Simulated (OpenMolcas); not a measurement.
**Mn⁴⁺: multiconfigurational calculation**

- system: Mn⁴⁺, among 6 point charges of −0.5 e at 1.7 Å, trigonal prism (D3h), axial distortion 1.12, whose field is part of the energies.
- method: state-averaged CASSCF, active space 3 electrons in the shell 3d, basis ANO-RCC-VTZP, DKH2 scalar Hamiltonian, spin-orbit coupling by RASSI with atomic mean-field integrals (OpenMolcas)

The input:
```
&GATEWAY
Coord
1

Mn 0.0 0.0 0.0
Basis=ANO-RCC-VTZP
Group=NoSym
NoMove
AngMom=0.0 0.0 0.0
AMFI
XField
6 Angstrom 0
1.392422 0.000000 0.975274 -0.500000
-0.696211 1.205873 0.975274 -0.500000
-0.696211 -1.205873 0.975274 -0.500000
1.392422 0.000000 -0.975274 -0.500000
-0.696211 1.205873 -0.975274 -0.500000
-0.696211 -1.205873 -0.975274 -0.500000
&SEWARD
&RASSCF
FileOrb=start.orb
Symmetry=1
Spin=4
nActEl=3 0 0
Inactive=9
Ras2=5
CIRoot=10 10 1
SDav=10
CIMx=300
Iter=120 100
PrWF=0.3
OrbListing=Nothing
MaxOrb=0
>>> COPY $Project.JobIph JOB001
&RASSCF
FileOrb=start.orb
Symmetry=1
Spin=2
nActEl=3 0 0
Inactive=9
Ras2=5
CIRoot=40 40 1
SDav=40
CIMx=300
Iter=120 100
PrWF=0.3
OrbListing=Nothing
MaxOrb=0
>>> COPY $Project.JobIph JOB002
&RASSI
NrOfJobIphs=2 10 40
1 2 3 4 5 6 7 8 9 10
1 2 3 4 5 6 7 8 9 10 11 12 13 14 15 16 17 18 19 20 21 22 23 24 25 26 27
28 29 30 31 32 33 34 35 36 37 38 39 40
IphNames
JOB001
JOB002
EJob
SpinOrbit
DIPRint=1.0
SOCoupling=1000.0
Subsets=2
Property=9
'ANGMOM' 1 'ANGMOM' 2 'ANGMOM' 3 'MLTPL  1' 1 'MLTPL  1' 2 'MLTPL  1' 3
'AMFI' 1 'AMFI' 2 'AMFI' 3
SOProperty=3
'ANGMOM' 1 'ANGMOM' 2 'ANGMOM' 3
```

The file start.orb holds starting orbitals from an earlier step. A driver script formed the levels outside the program, from RASSI's spin-orbit matrix and the active-space energies, averaged over the components of each term or state.

Launched with:
```bash
OMP_NUM_THREADS=1 MOLCAS_MEM=1689 MOLCAS_PROJECT=a pymolcas a.inp > a.log  # once for each step of the input, in one work folder
```

Log (extracts):
```
--- SEWARD ---
Basis set label: MN.ANO-RCC...6S5P3D2F1G.

      Electronic valence basis set:
      ------------------
      Associated Effective Charge  25.000000 au
      Associated Actual Charge     25.000000 au
      Nuclear Model: Point charge

      Shell  nPrim  nBasis  Cartesian Spherical Contaminant
         s      21       6        X
         p      15       5        X
         d      10       3                 X
         f       6       2                 X
         g       4       1                 X
                  Relativistic Douglas-Kroll-Hess integrals:
                    - DKH order of Hamiltonian: 2
                    - DKH order of Properties : 0
                  Atomic mean-field integrals
--- RASSCF ---
Wave function specifications:
      -----------------------------

      Number of closed shell electrons          18
      Number of electrons in active shells       3
      Max number of holes in RAS1 space          0
      Max nr of electrons in RAS3 space          0
      Number of inactive orbitals                9
      Number of active orbitals                  5
      Number of secondary orbitals              45
      Spin quantum number                      1.5
      State symmetry                             1
Orbital specifications:
      -----------------------

      Symmetry species                           1
                                                 a
      Frozen orbitals                            0
      Inactive orbitals                          9
      Active orbitals                            5
      RAS1 orbitals                              0
      RAS2 orbitals                              5
      RAS3 orbitals                              0
      Secondary orbitals                        45
      Deleted orbitals                           0
      Number of basis functions                 59
      Number of CSFs                            10
      Number of root(s) required                10
      Iter CI   SX   CI       RASSCF       Energy    max ROT     max BLB   max BLB  Level Ln srch  Step   QN
          iter iter root      energy       change     param      element    value   shift minimum  type update
 Nr of preliminary CI iterations:   1
      Total energies have been shifted. Add                -1000.00 au
        1   1   10    0  -156.85286789    0.00E+00  -2.27E-01*   8  22 1 -5.90E-01*  0.00   0.00    SX    NO
        2   1   11    0  -157.24332984   -3.90E-01* -3.12E-02    9  23 1  2.26E-01*  0.00   0.00    SX    NO
        3   1   10    0  -157.26406336   -2.07E-02*  2.26E-02    8  22 1 -6.82E-02*  0.00   0.00    SX    NO
        4   1   10    0  -157.26739073   -3.33E-03* -1.12E-02    9  23 1  3.35E-02*  0.00   0.00    SX    NO
        5   1    9    0  -157.26801732   -6.27E-04*  3.96E-03    8  22 1 -1.45E-02*  0.00   0.68    QN   YES
        6   1    7    0  -157.26819080   -1.73E-04* -1.59E-04    8  22 1 -3.14E-04*  0.00   1.02    QN   YES
        7   1    6    0  -157.26819095   -1.54E-07*  3.72E-05    9  23 1  5.22E-05   0.00   0.83    QN   YES
        8   1    5    0  -157.26819096   -1.14E-08*  7.05E-06    6  17 1 -7.61E-06   0.00   0.96    QN   YES
        9   1    4    0  -157.26819096   -1.08E-10   1.60E-06    7  14 1  1.23E-06   0.00   0.86    QN   YES
      Convergence after  9 iterations
       10   1    4    0  -157.26819096   -8.41E-12   1.60E-06    7  14 1  3.77E-07   0.00   0.86    QN   YES
      Natural orbitals and occupation numbers for root  1
      sym 1:   0.813155   0.186845   1.000000   0.186845   0.813155
      Natural orbitals and occupation numbers for root  2
      sym 1:   0.500000   0.500000   1.000000   0.500000   0.500000
      Natural orbitals and occupation numbers for root  3
      sym 1:   0.500000   0.500000   1.000000   0.500000   0.500000
::    RASSCF root number  1 Total energy:  -1157.29805507
::    RASSCF root number  2 Total energy:  -1157.29687418
::    RASSCF root number  3 Total energy:  -1157.29686079
::    RASSCF root number  4 Total energy:  -1157.29590658
::    RASSCF root number  5 Total energy:  -1157.29590658
::    RASSCF root number  6 Total energy:  -1157.29245860
::    RASSCF root number  7 Total energy:  -1157.29245860
::    RASSCF root number  8 Total energy:  -1157.20466193
::    RASSCF root number  9 Total energy:  -1157.20436364
::    RASSCF root number 10 Total energy:  -1157.20436364
--- RASSCF ---
Wave function specifications:
      -----------------------------

      Number of closed shell electrons          18
      Number of electrons in active shells       3
      Max number of holes in RAS1 space          0
      Max nr of electrons in RAS3 space          0
      Number of inactive orbitals                9
      Number of active orbitals                  5
      Number of secondary orbitals              45
      Spin quantum number                      0.5
      State symmetry                             1
Orbital specifications:
      -----------------------

      Symmetry species                           1
                                                 a
      Frozen orbitals                            0
      Inactive orbitals                          9
      Active orbitals                            5
      RAS1 orbitals                              0
      RAS2 orbitals                              5
      RAS3 orbitals                              0
      Secondary orbitals                        45
      Deleted orbitals                           0
      Number of basis functions                 59
      Number of CSFs                            40
      Number of root(s) required                40
      Iter CI   SX   CI       RASSCF       Energy    max ROT     max BLB   max BLB  Level Ln srch  Step   QN
          iter iter root      energy       change     param      element    value   shift minimum  type update
 Nr of preliminary CI iterations:   1
      Total energies have been shifted. Add                -1000.00 au
        1   1   10    0  -157.13515622    0.00E+00  -1.30E-02   10  27 1 -1.19E-02*  0.00   0.00    SX    NO
        2   1    9    0  -157.13588396   -7.28E-04* -3.96E-03    8  21 1 -1.28E-02*  0.00   0.00    SX    NO
        3   1    8    0  -157.13596473   -8.08E-05*  2.03E-03    8  21 1  4.52E-03*  0.00   0.00    SX    NO
        4   1    8    0  -157.13598081   -1.61E-05*  9.02E-04    9  22 1 -2.33E-03*  0.00   0.00    SX    NO
        5   1    7    0  -157.13598430   -3.49E-06* -2.87E-04    9  22 1  1.07E-03*  0.00   0.68    QN   YES
        6   1    4    0  -157.13598527   -9.72E-07* -1.50E-06    6  17 1  3.29E-06   0.00   1.00    QN   YES
        7   1    3    0  -157.13598527   -2.00E-11  -4.70E-07    6  17 1  4.19E-07   0.00   0.92    QN   YES
      Convergence after  7 iterations
        8   1    3    0  -157.13598527   -9.09E-13  -4.70E-07    9  10 1  5.08E-08   0.00   0.92    QN   YES
      Natural orbitals and occupation numbers for root  1
      sym 1:   0.584502   0.459352   0.920869   0.459504   0.575772
      Natural orbitals and occupation numbers for root  2
      sym 1:   0.575772   0.459504   0.920869   0.459352   0.584502
      Natural orbitals and occupation numbers for root  3
      sym 1:   0.641905   0.500000   0.716190   0.500000   0.641905
::    RASSCF root number  1 Total energy:  -1157.20366691
::    RASSCF root number  2 Total energy:  -1157.20366691
::    RASSCF root number  3 Total energy:  -1157.20351082
::    RASSCF root number  4 Total energy:  -1157.20351021
::    RASSCF root number  5 Total energy:  -1157.20261994
::    RASSCF root number  6 Total energy:  -1157.20261994
::    RASSCF root number  7 Total energy:  -1157.20249279
::    RASSCF root number  8 Total energy:  -1157.20249279
::    RASSCF root number  9 Total energy:  -1157.20226735
::    RASSCF root number 10 Total energy:  -1157.17450189
::    RASSCF root number 11 Total energy:  -1157.17429711
::    RASSCF root number 12 Total energy:  -1157.17429711
::    RASSCF root number 13 Total energy:  -1157.17361908
::    RASSCF root number 14 Total energy:  -1157.17361195
::    RASSCF root number 15 Total energy:  -1157.17314022
::    RASSCF root number 16 Total energy:  -1157.17314022
::    RASSCF root number 17 Total energy:  -1157.17306380
::    RASSCF root number 18 Total energy:  -1157.17306380
::    RASSCF root number 19 Total energy:  -1157.17166796
::    RASSCF root number 20 Total energy:  -1157.17166796
::    RASSCF root number 21 Total energy:  -1157.17088384
::    RASSCF root number 22 Total energy:  -1157.17088384
::    RASSCF root number 23 Total energy:  -1157.17027921
::    RASSCF root number 24 Total energy:  -1157.16217663
::    RASSCF root number 25 Total energy:  -1157.16157868
::    RASSCF root number 26 Total energy:  -1157.16157868
::    RASSCF root number 27 Total energy:  -1157.16138090
::    RASSCF root number 28 Total energy:  -1157.16138090
::    RASSCF root number 29 Total energy:  -1157.08331674
::    RASSCF root number 30 Total energy:  -1157.08298433
--- RASSI ---
SPIN-FREE ENERGIES:
  (Shifted by EMIN (a.u.) =      -1157.2980550739)

 SF State       Relative EMIN(au)   Rel lowest level(eV)    D:o, cm**(-1)      L_eff

     1             0.0000000000        0.0000000000              0.0000         3.0
     2             0.0011808919        0.0321337063            259.1758         3.0
     3             0.0011942846        0.0324981406            262.1152         3.0
     4             0.0021484897        0.0584633834            471.5390         3.0
     5             0.0021484905        0.0584634049            471.5392         3.0
     6             0.0055964740        0.1522878168           1228.2841         3.0
     7             0.0055964749        0.1522878404           1228.2843         3.0
     8             0.0933931447        2.5413569335          20497.4260         1.0
     9             0.0936914345        2.5494738123          20562.8931         1.0
    10             0.0936914355        2.5494738397          20562.8933         1.0
    11             0.0943881625        2.5684327471          20715.8072         4.0
    12             0.0943881625        2.5684327471          20715.8072         4.0
    13             0.0945442523        2.5726801672          20750.0649         4.0
    14             0.0945448641        2.5726968157          20750.1992         4.0
    15             0.0954351348        2.5969223133          20945.5910         4.0
    16             0.0954351348        2.5969223133          20945.5910         4.0
    17             0.0955622812        2.6003821440          20973.4964         4.0
    18             0.0955622812        2.6003821440          20973.4964         4.0
    19             0.0957877238        2.6065167487          21022.9754         4.0
    20             0.1235531864        3.3620534779          27116.7900         3.2
    21             0.1237579615        3.3676256913          27161.7330         3.3
    22             0.1237579620        3.3676257049          27161.7331         3.3
    23             0.1244359946        3.3860759123          27310.5440         5.0
    24             0.1244431277        3.3862700129          27312.1096         5.0
    25             0.1249148539        3.3991063373          27415.6415         5.0
    26             0.1249148539        3.3991063373          27415.6415         5.0
    27             0.1249912708        3.4011857476          27432.4131         4.9
    28             0.1249912708        3.4011857476          27432.4131         4.9
    29             0.1263871140        3.4391685768          27738.7653         5.0
    30             0.1263871140        3.4391685768          27738.7653         5.0
    31             0.1271712290        3.4605054319          27910.8586         3.7
    32             0.1271712290        3.4605054319          27910.8586         3.7
    33             0.1277758639        3.4769583847          28043.5606         3.8
    34             0.1358784434        3.6974408071          29821.8713         2.0
    35             0.1364763897        3.7137117544          29953.1053         2.1
    36             0.1364763897        3.7137117544          29953.1053         2.1
    37             0.1366741721        3.7190936864          29996.5135         2.1
    38             0.1366741721        3.7190936864          29996.5135         2.1
    39             0.2147383307        5.8433276575          47129.6160         3.0
    40             0.2150707391        5.8523729529          47202.5712         3.0
Eigenvalues of complex Hamiltonian:
   -----------------------------------
  (Shifted by EMIN (a.u.) =      -1157.2980550739)

 SO State       Relative EMIN(au)   Rel lowest level(eV)    D:o, cm**(-1)     J-value

     1            -0.0025259083        0.0000000000              0.0000         1.8
     2            -0.0025259083        0.0000000000              0.0000         1.8
     3            -0.0021942477        0.0090249443             72.7911         1.2
     4            -0.0021942477        0.0090249443             72.7911         1.2
     5            -0.0012363600        0.0350903986            283.0232         2.3
     6            -0.0012363600        0.0350903986            283.0232         2.3
     7            -0.0002987393        0.0606043556            488.8071         1.6
     8            -0.0002987393        0.0606043556            488.8071         1.6
     9             0.0008873280        0.0928788929            749.1188         2.7
    10             0.0008873280        0.0928788929            749.1188         2.7
    11             0.0017892739        0.1174220899            947.0730         1.7
    12             0.0017892739        0.1174220899            947.0730         1.7
    13             0.0024321103        0.1349145605           1088.1593         2.6
    14             0.0024321103        0.1349145605           1088.1593         2.6
    15             0.0024551076        0.1355403489           1093.2066         3.3
    16             0.0024551076        0.1355403489           1093.2066         3.3
    17             0.0029084330        0.1478759616           1192.7001         3.6
    18             0.0029084330        0.1478759616           1192.7001         3.6
    19             0.0040118143        0.1779004946           1434.8643         1.7
    20             0.0040118143        0.1779004946           1434.8643         1.7
    21             0.0050660817        0.2065885744           1666.2492         4.0
    22             0.0050660817        0.2065885744           1666.2492         4.0
    23             0.0063453443        0.2413990810           1947.0149         3.9
    24             0.0063453443        0.2413990810           1947.0149         3.9
    25             0.0072507413        0.2660361903           2145.7266         3.6
    26             0.0072507413        0.2660361903           2145.7266         3.6
    27             0.0077797420        0.2804310312           2261.8288         2.9
    28             0.0077797420        0.2804310312           2261.8288         2.9
    29             0.0917771542        2.5661170591          20697.1299         0.4
    30             0.0917771542        2.5661170591          20697.1299         0.4
    31             0.0923833530        2.5826125673          20830.1751         0.9
    32             0.0923833530        2.5826125673          20830.1751         0.9
    33             0.0925570226        2.5873383576          20868.2912         1.4
    34             0.0925570226        2.5873383576          20868.2912         1.4
    35             0.0930603016        2.6010332771          20978.7482         2.6
    36             0.0930603016        2.6010332771          20978.7482         2.6
    37             0.0931182960        2.6026113874          20991.4765         3.3
    38             0.0931182960        2.6026113874          20991.4765         3.3
    39             0.0938611826        2.6228263599          21154.5212         1.6
    40             0.0938611826        2.6228263599          21154.5212         1.6
    41             0.0941383030        2.6303671899          21215.3421         3.5
Weights of the five most important spin-orbit-free states for each spin-orbit state.

 SO State  Total energy (au)           Spin-free states, spin, and weights
 -------------------------------------------------------------------------------------------------------
    1        -0.002526       1 1.5  0.5884    4 1.5  0.1954    5 1.5  0.1954    6 1.5  0.0100    7 1.5  0.0100
    2        -0.002526       1 1.5  0.5884    4 1.5  0.1954    5 1.5  0.1954    6 1.5  0.0100    7 1.5  0.0100
    3        -0.002194       2 1.5  0.4404    3 1.5  0.4385    6 1.5  0.0289    7 1.5  0.0289    1 1.5  0.0288
    4        -0.002194       2 1.5  0.4404    3 1.5  0.4385    6 1.5  0.0289    7 1.5  0.0289    1 1.5  0.0288
    5        -0.001236       1 1.5  0.6673    5 1.5  0.1232    4 1.5  0.1232    2 1.5  0.0373    3 1.5  0.0371
    6        -0.001236       1 1.5  0.6673    5 1.5  0.1232    4 1.5  0.1232    2 1.5  0.0373    3 1.5  0.0371
    7        -0.000299       2 1.5  0.4542    3 1.5  0.4486    6 1.5  0.0374    7 1.5  0.0374    4 1.5  0.0110
    8        -0.000299       2 1.5  0.4542    3 1.5  0.4486    6 1.5  0.0374    7 1.5  0.0374    4 1.5  0.0110
    9         0.000887       4 1.5  0.4118    5 1.5  0.4118    6 1.5  0.0841    7 1.5  0.0841    1 1.5  0.0077
   10         0.000887       4 1.5  0.4118    5 1.5  0.4118    6 1.5  0.0841    7 1.5  0.0841    1 1.5  0.0077
   11         0.001789       3 1.5  0.4753    2 1.5  0.4711    7 1.5  0.0266    6 1.5  0.0266   18 0.5  0.0002
   12         0.001789       3 1.5  0.4753    2 1.5  0.4711    7 1.5  0.0266    6 1.5  0.0266   18 0.5  0.0002
```

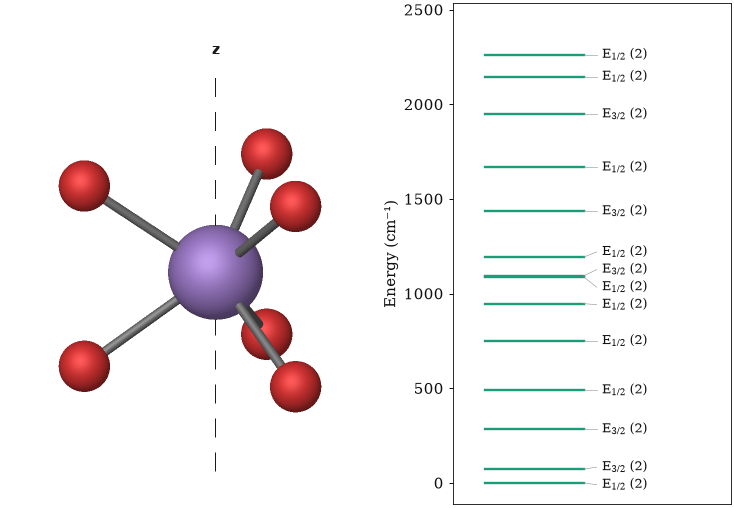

*Mn⁴⁺ (3d³) among 6 point charges of −0.5 e at 1.7 Å, arranged as: trigonal prism (D3h), axial distortion 1.12, with its levels. Labels give the representation in O, Td, D4 or D3 as the site allows (double group for half-integer spin) where it could be assigned and, in brackets, the degeneracy; spin-free states, where drawn, share the zero of the spin-orbit levels.*

The ground level is E₁/₂, a Kramers doublet, 100 % from states of spin multiplicity 4. Its principal g values are 0.85, 0.85 and 1.83, easy-axis. The next level lies at 73 cm⁻¹ (E₃/₂).

Summary:

- outcome: converged
- energy of the lowest spin-free term: −1157.29806 hartree
- energy of the lowest spin-orbit level: −1157.30058 hartree
- largest spread among components of a term: 0.1 cm⁻¹
- hardware: 1 thread of Arm Neoverse N1, 90 GiB of memory available, shared host
- wall time: 18 s
- peak memory: 0.37 GiB

Notes:

Without dynamic correlation the splittings between terms come out too large, often by 20 to 50 %. Caveats: point charges lack covalency, field too small at true ligand charges.
